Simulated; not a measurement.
# Monolayer PbI2: simulated STM

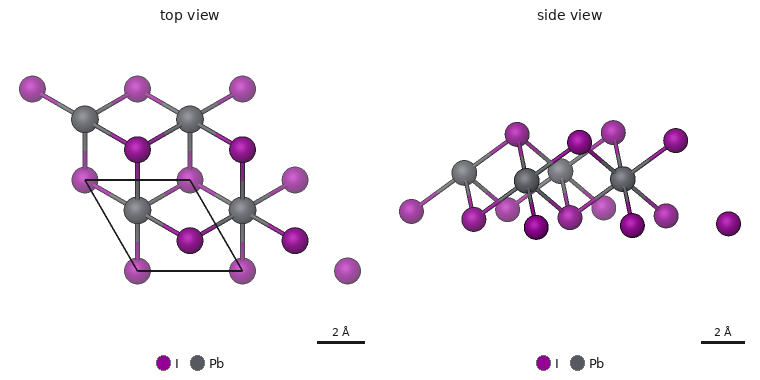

The relaxed structure from above and from the side.

All numbers here come from DFT PBE+D3(BJ), scalar-relativistic, plane waves, PAW. Cutoff 420 eV, 21 × 21 k-points, Gaussian smearing 0.05 eV, dipole correction. No spin polarisation. Spin–orbit coupling is left out; with I and Pb it can shift levels and gaps. The semilocal functional makes this wide gap too small, and with it the biases at which current sets in. The run warns that the functional's potential is rough in the thin density of the vacuum, where the tip is; weak contrasts and barriers may feel it.

Tersoff–Hamann simulation (s-wave tip); biases are sample biases. Zero bias is put in the middle of the gap by convention. Bias windows are sharp sums over the levels of the k mesh.

```
CELL_PARAMETERS angstrom
4.55269 0.00000 0.00000
-2.27634 3.94275 0.00000
0.00000 0.00000 20.80941
ATOMIC_POSITIONS crystal
I 0.00000 0.00000 0.40847
Pb 0.33333 0.66667 0.50000
I 0.66667 0.33333 0.59153
```

### 1. One image

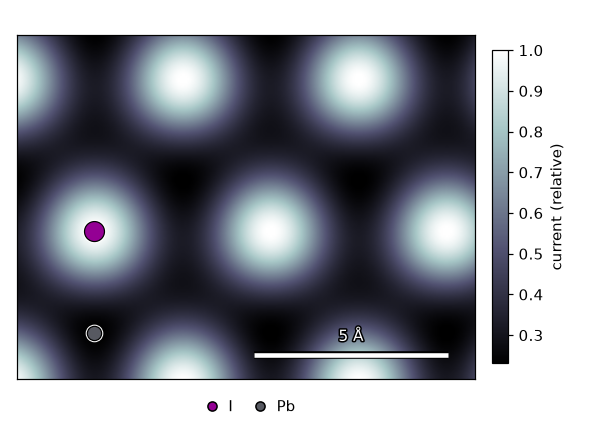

Constant-height image 4.0 Å above the topmost atom of this surface, sample bias −1.90 V. The atoms seen from above are drawn over one corner (deeper ones smaller).

> Assign the bright and dark features to the surface structure.

The brightest spots lie over the top I atoms; the darkest points are over the sites above the Pb atoms 1.9 Å below the top plane. The brightest point carries 4.3 times the current of the darkest.

### 2. Approach curves

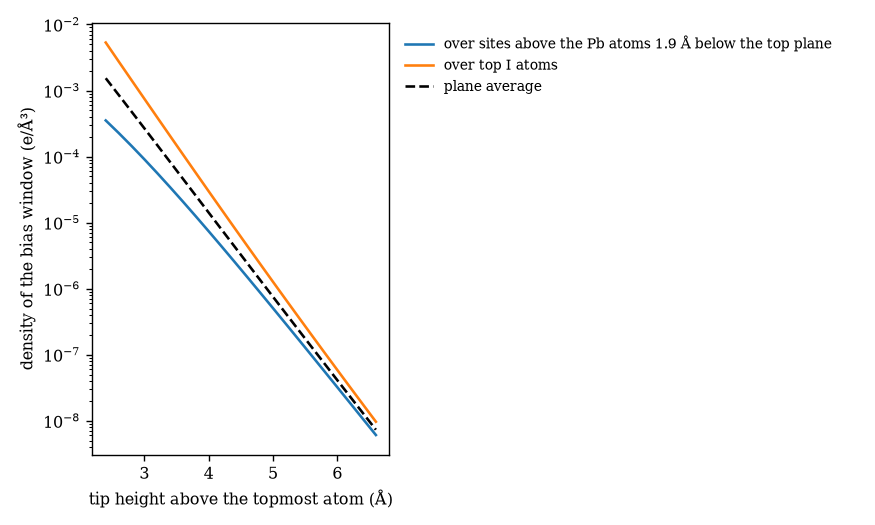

Approach curves over this surface at a sample bias of −3.30 V.

> How fast does the current decay, and what apparent barrier height does that imply?

Near 4 Å the plane average falls as exp(−2.94 z/Å), a factor of 19 per ångström, which gives an apparent barrier of 8.2 eV (0.952 eV Å² times the slope squared). The vacuum level lies 5.04 eV above zero bias. The highest filled states lie 6.34 eV under it. The apparent barrier is above 6.34 eV. At 4 Å the 0.25 eV of states nearest the highest filled state carry 14 % of the density, so deeper states, or ones away from the zone centre, set the barrier.

### 3. States by depth

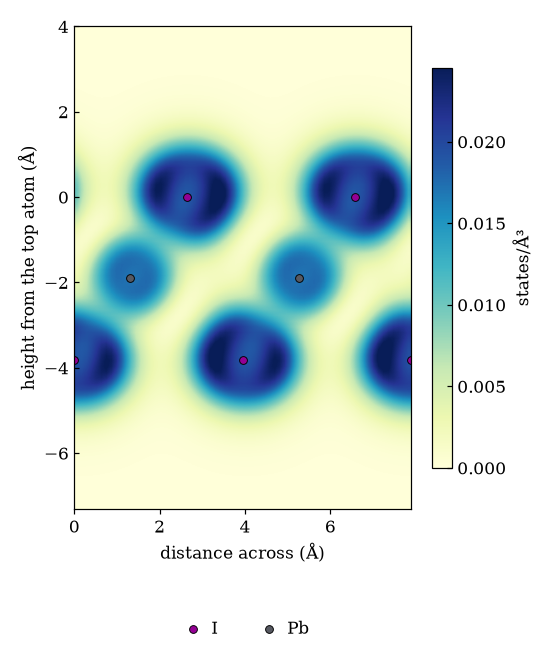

Density of all states between −1.55 and 0.00 eV (zero: the middle of the gap) of this surface: side view, averaged along the second cell vector.

The picture shows the smooth PAW orbitals' density alone; the shares below count all of it.

> How is this energy window spread over the atomic planes?

The window holds 1.3 states per cell. Shares by plane (space cut midway between planes), top to bottom: I 41 %, Pb 18 %, I 41 %; the outer planes' shares include the vacuum, and density in a gap between layers is shared out between the planes on either side.

Cost: 3 timed runs behind this (inputs of 3 atoms) needed 24 s to 1.9 min of wall time each, on one thread of Arm Neoverse V2. Of these: PBE+D3(BJ) relaxation, 24 s. Launch command: `dft run input.yaml --threads 1 --pin off --max-ram 2211MiB --backend cpu --events-out ev --progress --plain --runs-dir out`. The hosts were shared, and the program was a development build.
